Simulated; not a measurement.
# SrVO3: which magnetic order is lowest, part 2 of 2

Does SrVO3 prefer parallel or opposed moments?

Plane-wave spin-polarised DFT; first run at PBE with U = 3.2 eV on V d; each input names its own settings.

So far, largest site moment (μB): step 2 (start 1: ferro +) 0.853.

In doubt: couplings from runs with rigid moments are approximate, which bears on exchange couplings and what follows from them.

## 3. Run 2 (antiferro q=(1/2,1/2,1/2) +−)

Level of this step: PBE with U = 3.2 eV on V d; plane-wave spin-polarised DFT, collinear, default PAW files, self-consistent single point.

Wavevectors q are in fractions of the reciprocal vectors of the first cell as typed.

Opposed moments come next; the k mesh has the same density, so that energies compare.

The shells start from the occupation matrices of the lowest run so far, in the hope that the orders share one orbital state.

The cell is doubled to 10 atoms to hold this order.

input.yaml reads:

```yaml
crystal:
  lattice:
    - [7.6818, 0.0, 0.0]
    - [3.8409, 3.8409, 0.0]
    - [3.8409, 0.0, 3.8409]
  atoms:
    - { symbol: Sr, position: [0.75, 0.5, 0.5] }
    - { symbol: Sr, position: [0.25, 0.5, 0.5] }
    - { symbol: V, position: [0.0, 0.0, 0.0], spin: 2.0 }
    - { symbol: V, position: [0.5, 0.0, 0.0], spin: -2.0 }
    - { symbol: O, position: [0.25, 0.0, 0.0] }
    - { symbol: O, position: [0.75, 0.0, 0.0] }
    - { symbol: O, position: [0.75, 0.5, 0.0] }
    - { symbol: O, position: [0.25, 0.5, 0.0] }
    - { symbol: O, position: [0.75, 0.0, 0.5] }
    - { symbol: O, position: [0.25, 0.0, 0.5] }
magnetization:
  spin_polarized: true
kpoints:
  mp_grid: { grid: [4, 8, 8] }
hamiltonian:
  xc: pbe
  hubbard:
    occupation_matrices:
      a1_more:
        matrix:
          - [0.3242, -0.0083, -0.0083, 0.0, 0.0165]
          - [-0.0083, 0.5136, 0.1975, -0.0143, 0.1975]
          - [-0.0083, 0.1975, 0.5136, 0.0143, 0.1975]
          - [0.0, -0.0143, 0.0143, 0.3242, 0.0]
          - [0.0165, 0.1975, 0.1975, 0.0, 0.5136]
      a1_less:
        matrix:
          - [0.2963, -0.0022, -0.0022, 0.0, 0.0043]
          - [-0.0022, 0.1623, -0.0113, -0.0037, -0.0113]
          - [-0.0022, -0.0113, 0.1623, 0.0037, -0.0113]
          - [0.0, -0.0037, 0.0037, 0.2963, 0.0]
          - [0.0043, -0.0113, -0.0113, 0.0, 0.1623]
    sites:
      - { site: 2, l: d, u_eff: 3.2, starting_ns: [{ spin: up, occupation_matrix: a1_more }, { spin: down, occupation_matrix: a1_less }] }
      - { site: 3, l: d, u_eff: 3.2, starting_ns: [{ spin: up, occupation_matrix: a1_less }, { spin: down, occupation_matrix: a1_more }] }
    projectors: ortho-atomic
scf:
  occupations: { method: fermi_dirac, width: 0.02 }
  lower_state_search: "off"
checkpoint:
  write: ground.run
  compress: false
  write_wavefunctions: false
  write_every: 100000
```

Started as:

```console
$ dft run input.yaml --threads 4 --pin off --max-ram 8192MiB --backend cpu --events-out ev --progress --plain --runs-dir out
```

Numbers of over 12 decimals in the logs are rounded to 6 here.

Log:

```text
Warning: crystal.symmetry: narrowed to the stabiliser of the occupation matrices — unitary ops 48 → 4, anti-unitary 48 → 4; lowered by the specified shells (site 2, l: d), (site 3, l: d); largest admitted image defect 4.4e-16, smallest excluded 9.6e-5 — at a rounding scale rather than a splitting's, so precision (not physics) most likely lowered the group: (i) a fixed point transcribed at too few decimals — re-emit the block at full precision (to 7 decimals or more, rounded to nearest) from a symmetrised source (a converged report's `n_mat` / `n_mat_spinor`) (of a frozen-density pass: in the run whose state it reads); [rest of the remark cut]
[...]
Crystal: 10 atoms, lattice volume = 113.326 Å³
Basis set: ecut = 420 eV, 2229 PW (Γ)
Bands: 53, of which v1, the nominal top of the filled ones, is band 41 counted from 1 (40 counted from 0)
Symmetry: 4 space group operations
k-points: 78 of 256
[...]
Starting moments: Σ|m| = 4 μB on 2 of 10 sites
[...]
SCF iter   1: F=—  HF=-16323.847547 eV  |F-HF|=—  |Δ(HF+E_count)|=         —  Δρ=5.14e-2 (↑5.14e-2 ↓5.14e-2)  dr2=3.60e0  dr2_m=1.77e0  M=0.000 μB ∫|m|=2.397 μB  β_m=0.30  ethr=3.10e-3  ⟨swp⟩=8.0  Hψ=17950  notcnv=0  defer=43
[...]
SCF iter  13: F=-16323.999153 eV  HF=-16323.999153 eV  |F-HF|=8.37e-8  |Δ(HF+E_count)|=   1.50e-7  Δρ=5.87e-6 (↑5.87e-6 ↓5.87e-6)  dr2=9.81e-8  dr2_m=2.17e-9  M=0.000 μB ∫|m|=2.038 μB  ethr=1.22e-10  ⟨swp⟩=1.0  Hψ=11313  notcnv=0
SCF 1 converged in 13 iterations: F = -16323.999153 eV  dr2 = 9.81e-8
[...]
SCF converged after 13 iterations
Magnetization: 0.0000 μB (41.0000 up, 41.0000 down)
Absolute magnetization: 2.0369 μB (∫|ρ↑−ρ↓|, with the PAW one-centre terms)
[...]
Per-site moments (μB) at R_I (Å): [(1.9458413209369193e-16, 1.120320), (-1.8853244233464007e-16, 1.120320), (0.755499, 0.792186), (-0.755499, 0.792185625), (1.9003493520010875e-16, 0.792185625), (-1.4844180004273326e-16, 0.792186), (-1.4061158211944994e-17, 0.792185625), (2.774295634661527e-17, 0.792185625), (-5.082323234776283e-17, 0.792185625), (6.213877659502587e-17, 0.792185625)]
Free energy (F): -16323.999153 eV
[...]
Internal energy: -16323.999153 eV  (E = F + TS)
E sigma→0 (E₀):  -16323.999153 eV
Entropy (-TS):   -0.000001 eV (-0.000 meV/atom)
Fermi energy:    11.673567 eV
[...]
--- Specified on-site occupations, and those of the state reported ---
  electrons in the specified blocks: 6.5374 specified, 6.5088 found
  site 2 (l=d) ↑: largest change of an orbital's occupation 0.0782; electrons 2.1892 specified, 2.0944 found; spectral distance 0.1084
  site 3 (l=d) ↓: largest change of an orbital's occupation 0.0782; electrons 2.1892 specified, 2.0944 found; spectral distance 0.1084
[...]
Occupation matrices written to <dir>
```

Elapsed: 9.5 s, on 4 threads of Intel Xeon Platinum 8259CL at 2.50GHz (Skylake/Cascade Lake), shared host; peak memory 1.1 GiB.

Site moment by atom:

| atom | site moment (μB) |
| --- | --- |
| Sr1 | 0.000 |
| Sr2 | 0.000 |
| V3 | 0.755 |
| V4 | -0.755 |
| O5 | 0.000 |
| O6 | 0.000 |
| O7 | 0.000 |
| O8 | 0.000 |
| O9 | 0.000 |
| O10 | 0.000 |

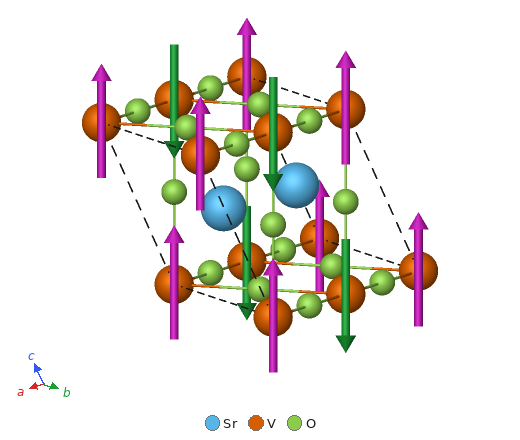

Site moment as arrows, the longest 0.755 μB. Up and down stand for the sign. Arrows give size and sign along the axis of quantisation, drawn up and down the page. The two directions have two colours. Some periodic images of atoms are drawn too.

The run ends antiferromagnetic, with moments up to 0.755 μB, 6.47 meV an atom below the first run in free energy.

## 4. Run 3 (antiferro q=(0,1/2,1/2) +−)

The density is converged from the given moments; the state reached depends on that start.

The shells start from the occupation matrices of the lowest run so far, in the hope that the orders share one orbital state.

The cell is doubled to 10 atoms to hold this order.

This run holds the same structure in another cell (a 7.682 → 3.841 Å, b 5.432 → 7.682 Å, α 60.0 → 45.0°, β 45.0 → 90.0°, γ 45.0 → 90.0°).

input.yaml reads:

```yaml
crystal:
  lattice:
    - [3.8409, 0.0, 0.0]
    - [0.0, 7.6818, 0.0]
    - [0.0, 3.8409, 3.8409]
  atoms:
    - { symbol: Sr, position: [0.5, 0.0, 0.5] }
    - { symbol: Sr, position: [0.5, 0.5, 0.5] }
    - { symbol: V, position: [0.0, 0.0, 0.0], spin: 2.0 }
    - { symbol: V, position: [0.0, 0.5, 0.0], spin: -2.0 }
    - { symbol: O, position: [0.5, 0.0, 0.0] }
    - { symbol: O, position: [0.5, 0.5, 0.0] }
    - { symbol: O, position: [0.0, 0.25, 0.0] }
    - { symbol: O, position: [0.0, 0.75, 0.0] }
    - { symbol: O, position: [0.0, 0.75, 0.5] }
    - { symbol: O, position: [0.0, 0.25, 0.5] }
magnetization:
  spin_polarized: true
kpoints:
  mp_grid: { grid: [8, 4, 8] }
hamiltonian:
  xc: pbe
  hubbard:
    occupation_matrices:
      a1_more:
        matrix:
          - [0.3268, -0.007, -0.007, 0.0, 0.014]
          - [-0.007, 0.4802, 0.2422, -0.0121, 0.2422]
          - [-0.007, 0.2422, 0.4802, 0.0121, 0.2422]
          - [0.0, -0.0121, 0.0121, 0.3268, 0.0]
          - [0.014, 0.2422, 0.2422, 0.0, 0.4802]
      a1_less:
        matrix:
          - [0.2981, -0.0032, -0.0032, 0.0, 0.0065]
          - [-0.0032, 0.188, -0.0125, -0.0056, -0.0125]
          - [-0.0032, -0.0125, 0.188, 0.0056, -0.0125]
          - [0.0, -0.0056, 0.0056, 0.2981, 0.0]
          - [0.0065, -0.0125, -0.0125, 0.0, 0.188]
    sites:
      - { site: 2, l: d, u_eff: 3.2, starting_ns: [{ spin: up, occupation_matrix: a1_more }, { spin: down, occupation_matrix: a1_less }] }
      - { site: 3, l: d, u_eff: 3.2, starting_ns: [{ spin: up, occupation_matrix: a1_less }, { spin: down, occupation_matrix: a1_more }] }
    projectors: ortho-atomic
scf:
  occupations: { method: fermi_dirac, width: 0.02 }
  lower_state_search: "off"
checkpoint:
  write: ground.run
  compress: false
  write_wavefunctions: false
  write_every: 100000
```

Log:

```text
[...]
Crystal: 10 atoms, lattice volume = 113.326 Å³
Basis set: ecut = 420 eV, 2233 PW (Γ)
Bands: 53, of which v1, the nominal top of the filled ones, is band 41 counted from 1 (40 counted from 0)
Symmetry: 2 space group operations
k-points: 132 of 256
[...]
Starting moments: Σ|m| = 4 μB on 2 of 10 sites
[...]
Free energy (F): -16323.959040 eV
[...]
Internal energy: -16323.958750 eV  (E = F + TS)
E sigma→0 (E₀):  -16323.958895 eV
Entropy (-TS):   -0.000290 eV (-0.029 meV/atom)
Fermi energy:    11.804996 eV
[...]
--- Specified on-site occupations, and those of the state reported ---
  electrons in the specified blocks: 6.5088 specified, 6.4967 found
[...]
Occupation matrices written to <dir>
[key lines of the parts left out:]
SCF converged after 18 iterations
Magnetization: 0.0000 μB (41.0000 up, 41.0000 down)
```

Wall time 22 s (4 threads); peak memory 1.4 GiB; 84 s of CPU time.

Site moment by atom:

| atom | site moment (μB) |
| --- | --- |
| Sr1 | 0.001 |
| Sr2 | -0.001 |
| V3 | 0.760 |
| V4 | -0.760 |
| O5 | -0.017 |
| O6 | 0.017 |
| O7 | 0.000 |
| O8 | 0.000 |
| O9 | 0.000 |
| O10 | 0.000 |

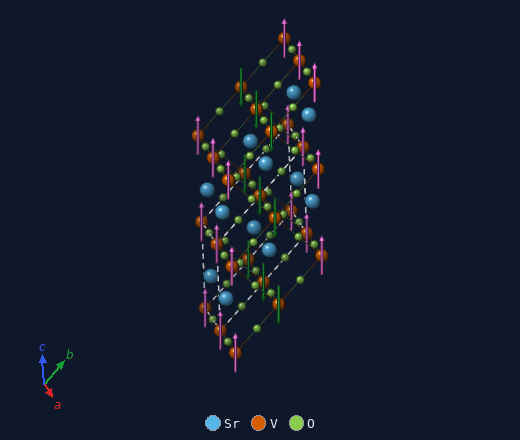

Site moment as arrows, the longest 0.760 μB. Up and down stand for the sign. Arrows give size and sign along the axis of quantisation, drawn up and down the page. The two directions have two colours. 2×1×2 cells are drawn. Some periodic images of atoms are drawn too.

The run ends antiferromagnetic, with moments up to 0.760 μB, 2.46 meV an atom below the first run in free energy.

## 5. Start 4: antiferro q=(0,0,1/2) +−

A self-consistent run from these starting moments shows which magnetic state they lead to.

The shells start from the occupation matrices of the lowest run so far, in the hope that the orders share one orbital state.

This order needs a doubled cell of 10 atoms.

This run holds the same structure in another cell (b 7.682 → 3.841 Å, c 5.432 → 7.682 Å, α 45.0 → 90.0°).

input.yaml, the sections that differ from step 4:

```yaml
crystal:
  lattice:
    - [3.8409, 0.0, 0.0]
    - [0.0, 3.8409, 0.0]
    - [0.0, 0.0, 7.6818]
  atoms:
    - { symbol: Sr, position: [0.5, 0.5, 0.25] }
    - { symbol: Sr, position: [0.5, 0.5, 0.75] }
    - { symbol: V, position: [0.0, 0.0, 0.0], spin: 2.0 }
    - { symbol: V, position: [0.0, 0.0, 0.5], spin: -2.0 }
    - { symbol: O, position: [0.5, 0.0, 0.0] }
    - { symbol: O, position: [0.5, 0.0, 0.5] }
    - { symbol: O, position: [0.0, 0.5, 0.0] }
    - { symbol: O, position: [0.0, 0.5, 0.5] }
    - { symbol: O, position: [0.0, 0.0, 0.25] }
    - { symbol: O, position: [0.0, 0.0, 0.75] }
kpoints:
  mp_grid: { grid: [8, 8, 4] }
# magnetization, hamiltonian, scf, checkpoint: as in step 4
```

Log:

```text
[...]
Crystal: 10 atoms, lattice volume = 113.326 Å³
Basis set: ecut = 420 eV, 2249 PW (Γ)
Bands: 53, of which v1, the nominal top of the filled ones, is band 41 counted from 1 (40 counted from 0)
Symmetry: 4 space group operations
k-points: 78 of 256
[...]
Starting moments: Σ|m| = 4 μB on 2 of 10 sites
[...]
k-point 1 ↑: bands = [... 37 lower, 9.7585, 10.0047, 10.0570, 11.0487, 11.1218, 12.2610, 12.6990, 13.4773, ... 8 higher]
  k-point 2 ↑: bands = [... 37 lower, 9.8030, 9.8986, 9.9081, 11.1261, 11.2905, 12.6781, 12.6988, 13.3728, ... 8 higher]
  k-point 77 ↓: bands = [... 37 lower, 10.0364, 10.4045, 10.5301, 12.0831, 13.3919, 13.6143, 14.3220, 14.7327, ... 8 higher]
Occupation matrices written to <dir>
[key lines of the parts left out:]
SCF converged after 50 iterations
Magnetization: 0.0000 μB (41.0000 up, 41.0000 down)
Free energy (F): -16323.948411 eV
Fermi energy:    11.831913 eV
```

The job ended after 74 s (4 threads; peak memory 1.8 GiB; 4.8 min of CPU time).

The program warns that the typed orbital occupations were not kept in this run.

The run ends antiferromagnetic, with moments up to 0.814 μB, 1.40 meV an atom below the first run in free energy.

## 6. Run 5 (ferro +)

The same order again, its shells started from the orbital state of the lowest run.

input.yaml reads:

```yaml
crystal:
  lattice:
    - [3.8409, 0.0, 0.0]
    - [0.0, 3.8409, 0.0]
    - [0.0, 0.0, 3.8409]
  atoms:
    - { symbol: Sr, position: [0.5, 0.5, 0.5] }
    - { symbol: V, position: [0.0, 0.0, 0.0], spin: 2.0 }
    - { symbol: O, position: [0.5, 0.0, 0.0] }
    - { symbol: O, position: [0.0, 0.5, 0.0] }
    - { symbol: O, position: [0.0, 0.0, 0.5] }
magnetization:
  spin_polarized: true
kpoints:
  mp_grid: { grid: [8, 8, 8] }
hamiltonian:
  xc: pbe
  hubbard:
    occupation_matrices:
      a1_more:
        matrix:
          - [0.3268, -0.007, -0.007, 0.0, 0.014]
          - [-0.007, 0.4802, 0.2422, -0.0121, 0.2422]
          - [-0.007, 0.2422, 0.4802, 0.0121, 0.2422]
          - [0.0, -0.0121, 0.0121, 0.3268, 0.0]
          - [0.014, 0.2422, 0.2422, 0.0, 0.4802]
      a1_less:
        matrix:
          - [0.2981, -0.0032, -0.0032, 0.0, 0.0065]
          - [-0.0032, 0.188, -0.0125, -0.0056, -0.0125]
          - [-0.0032, -0.0125, 0.188, 0.0056, -0.0125]
          - [0.0, -0.0056, 0.0056, 0.2981, 0.0]
          - [0.0065, -0.0125, -0.0125, 0.0, 0.188]
    sites:
      - { site: 1, l: d, u_eff: 3.2, starting_ns: [{ spin: up, occupation_matrix: a1_more }, { spin: down, occupation_matrix: a1_less }] }
    projectors: ortho-atomic
scf:
  occupations: { method: fermi_dirac, width: 0.02 }
  lower_state_search: "off"
checkpoint:
  write: ground.run
  compress: false
  write_wavefunctions: false
  write_every: 100000
```

Log:

```text
[...]
Crystal: 5 atoms, lattice volume = 56.663 Å³
Basis set: ecut = 420 eV, 1141 PW (Γ)
Bands: 27, of which v1, the nominal top of the filled ones, is band 21 counted from 1 (20 counted from 0)
Symmetry: 4 space group operations
k-points: 150 of 512
[...]
Starting moments: Σ|m| = 2 μB on 1 of 5 sites
[...]
Free energy (F): -8161.967207 eV
[...]
Internal energy: -8161.966024 eV  (E = F + TS)
E sigma→0 (E₀):  -8161.966615 eV
Entropy (-TS):   -0.001182 eV (-0.236 meV/atom)
Fermi energy:    11.961600 eV
[...]
--- Specified on-site occupations, and those of the state reported ---
  electrons in the specified blocks: 3.2544 specified, 3.2685 found
[...]
Occupation matrices written to <dir>
[key lines of the parts left out:]
SCF converged after 15 iterations
Magnetization: 1.0000 μB (21.0000 up, 20.0000 down)
```

Run time: 10 s. Hardware: 4 threads; peak memory 0.71 GiB.

The run ends ferromagnetic, with moments up to 0.853 μB.

It ends on the same state as the earlier run of this order.

## 7. Ranking

Lowest of the starts tried; no proof of the ground state. Ranking, by row:

| typed order | final state | order kept | energy over the lowest (meV an atom) | energy (meV a magnetic atom) | largest moment (μB) | net moment (μB a cell) | atoms |
| --- | --- | --- | --- | --- | --- | --- | --- |
| antiferro q=(1/2,1/2,1/2) +- | antiferromagnetic | yes | 0 | 0 | 0.755 | 0 | 10 |
| antiferro q=(0,1/2,1/2) +- | antiferromagnetic | yes | 4.011 | 20.06 | 0.76 | 0 | 10 |
| antiferro q=(0,0,1/2) +- | antiferromagnetic | yes | 5.074 | 25.37 | 0.814 | 0 | 10 |
| ferro + | ferromagnetic | yes | 6.474 | 32.37 | 0.853 | 1 | 5 |

## 8. Check by the couplings

Couplings from a run on the lowest state (rigid moments), the nearest shells, then any above a tenth of the largest J:

| pair | distance (Å) | mean J (meV) | range within the shell (meV) |
| --- | --- | --- | --- |
| V–V | 3.84 | -3.48 | 0 |
| V–V | 5.43 | 0.163 | 0.14 |
| V–V | 6.65 | -0.182 | 0.061 |
| V–V | 7.68 | 0.0956 | 0 |
| V–V | 8.59 | -0.0170 | 0.011 |
| V–V | 9.41 | 0.00495 | 0 |

With E = −Σ J e·e over ordered pairs, summed pair by pair out to 10.86 Å, the orders cost (meV a magnetic atom):

| typed order | self-consistent | from the couplings |
| --- | --- | --- |
| antiferro q=(1/2,1/2,1/2) +- | 0.0 | 0.0 |
| antiferro q=(0,1/2,1/2) +- | 20.1 | 19.9 |
| antiferro q=(0,0,1/2) +- | 25.4 | 31.2 |
| ferro + | 32.4 | 45.5 |

## 9. Results

| Item | Value |
| --- | --- |
| lowest state found | antiferromagnetic (typed antiferro q=(1/2,1/2,1/2) +−) |
| largest site moment in that state | 0.755 μB |
| net moment a cell in that state | 0 μB |
| next state | antiferromagnetic, 20.1 meV a magnetic atom higher |

Of the runs that finished, the antiferromagnetic state from the start «antiferro q=(1/2,1/2,1/2) +−» lies lowest, with moments up to 0.755 μB, 20 meV a magnetic atom below the next, another antiferromagnetic state. Some runs did not keep the orbital occupations they were started from; how far that moves their energies was not tested. The couplings rank the orders as the self-consistent runs do; the largest miss is 13.1 meV, on an order at 32.4 meV.

Caveats: Only 4 distinct collinear end states were compared; further patterns, canted and longer-period orders are not in the ranking. The cell is a database entry; whether it is the phase that this substance takes at low temperature was not checked, so the results belong to this structure alone. The program's own search for lower states was off in the run that this rests on.

[Logs and program files are shortened in this print: banners, set-up blocks, solver, clock and traceback lines can be left out without a mark of their own.]

[Logs are printed without paths, hosts, clocks, repeated set-up lines and the standing remarks that a program may print on its own settings, such as how far it seeks lower states.]

[Hosts, paths, dates, database ids (printed as entryN), source tags and the programs' standing remarks are cut or masked in the printed files.]

[Where a cell is said to come from a database of computed structures, the database is the Materials Project.]
